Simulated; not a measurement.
ErAs

Input file:

```
crystal:
  lattice:
    - [0.0, 2.866, 2.866]
    - [2.866, 0.0, 2.866]
    - [2.866, 2.866, 0.0]
  atoms:
    - { symbol: Er, position: [0.0, 0.0, 0.0], spin: 3.0 }
    - { symbol: As, position: [0.5, 0.5, 0.5] }
hamiltonian:
  xc: r2scan
  pseudopotentials: { kind: paw }
magnetization:
  spin_polarized: true
kpoints:
  mp_grid: { grid: [8, 8, 8] }
scf:
  occupations: { method: fermi_dirac, width: 0.05 }
output:
  forces: true
  stress: true
  eigenvalues: true
  write_density: true
  write_potential: true
  elf: true
  volumetric_format: npy
```

Run with:

```sh
dft run input.yaml --threads 2 --pin off --max-ram 5632MiB --backend cpu --events-out ev --progress --plain --runs-dir out
```

Below, planes, directions and counts refer to the conventional cell (a = 5.73 Å, b = 5.73 Å, c = 5.73 Å, α = 90.00°, β = 90.00°, γ = 90.00°).

Space group Fm-3m; the SCF solution may not be the lowest one; no Hubbard U on the f states and no spin–orbit coupling; spin-polarised.

Computed with Kohn-Sham DFT of a periodic cell, r2SCAN, built-in PAW.

Core electrons are frozen (PAW), and the valence fields are smoothed inside the atomic spheres.

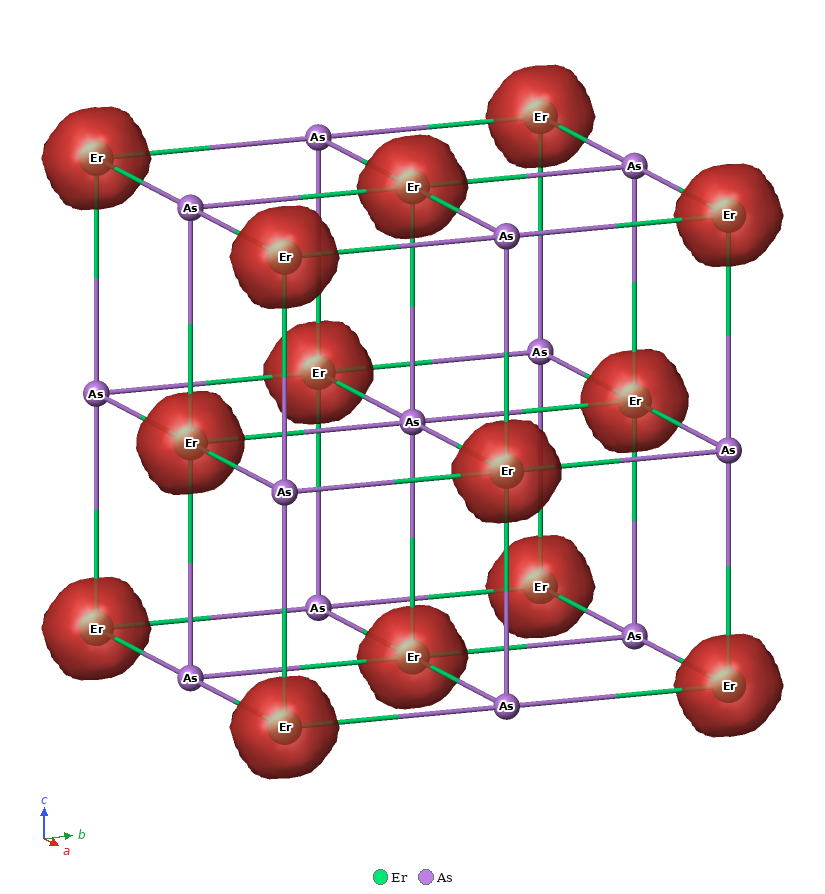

Figure 1. Isosurface of the magnetisation density (up minus down) at +0.8 e/Å³ (red), seen slightly off an axis. Sticks mark near contacts.

**Where is the spin, and how is it ordered?**

The spin density sits on Er: +3.0 μB (×4) in one cell of 8 atoms: parallel moments, as they must be, since the calculation's own cell holds one magnetic site. The cell of the calculation (2 atoms) carries 3.0 μB of net spin moment.

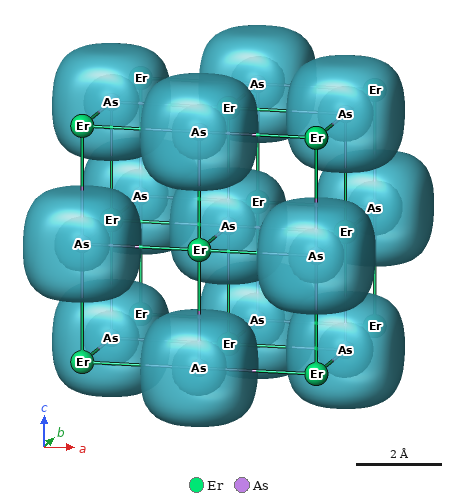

Figure 2. Isosurface of the electron localisation function at 0.55 (cyan), seen slightly off an axis. Core shells and regions of very low density are left out. Sticks mark near contacts.

**Identify the bonds, lone pairs and shells in this picture.**

At this value the surface marks out four regions wrapped around As (the valence shell of each), counted in one cell of 8 atoms. Any copies at cell faces, edges or corners count once.


Er–As (2.87 Å): the ELF is about 0.35 at the midpoint.

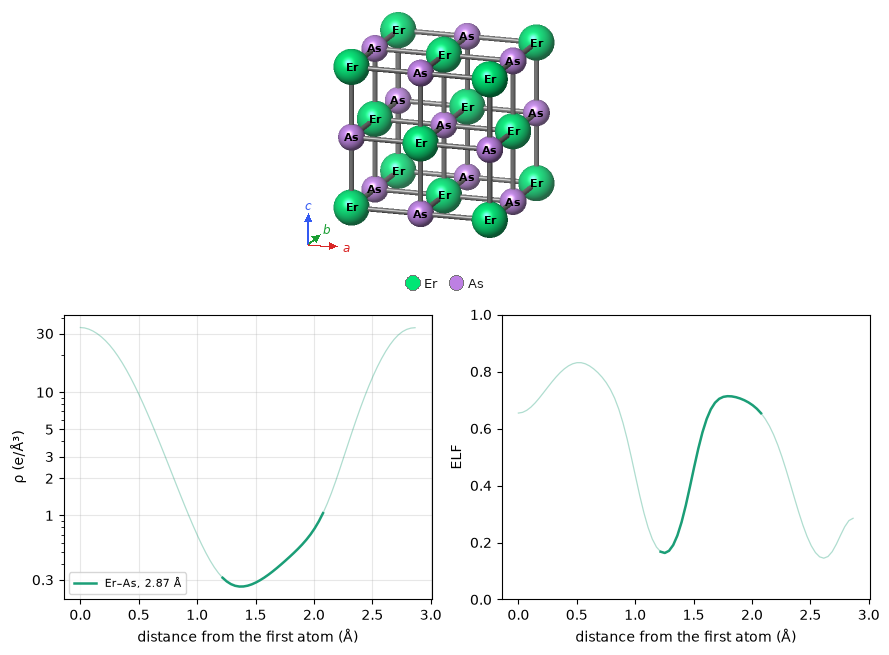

Figure 3. Valence pseudo-density and ELF along straight lines between neighbouring atoms. Thin, pale parts lie inside the atomic spheres. The structure is drawn too.

**What can be read from the curves?**

Er–As (2.87 Å): ρ is about 0.27 e/Å³ halfway; the ELF is about 0.35 at the midpoint.

Timing: the r2SCAN single point behind this (2 atoms in its input) needed 77 s of wall time on 2 threads of AMD EPYC 7R32 (Zen 2), with a peak memory of 0.95 GiB. The host was shared, so the time is rough. The program was a development build.
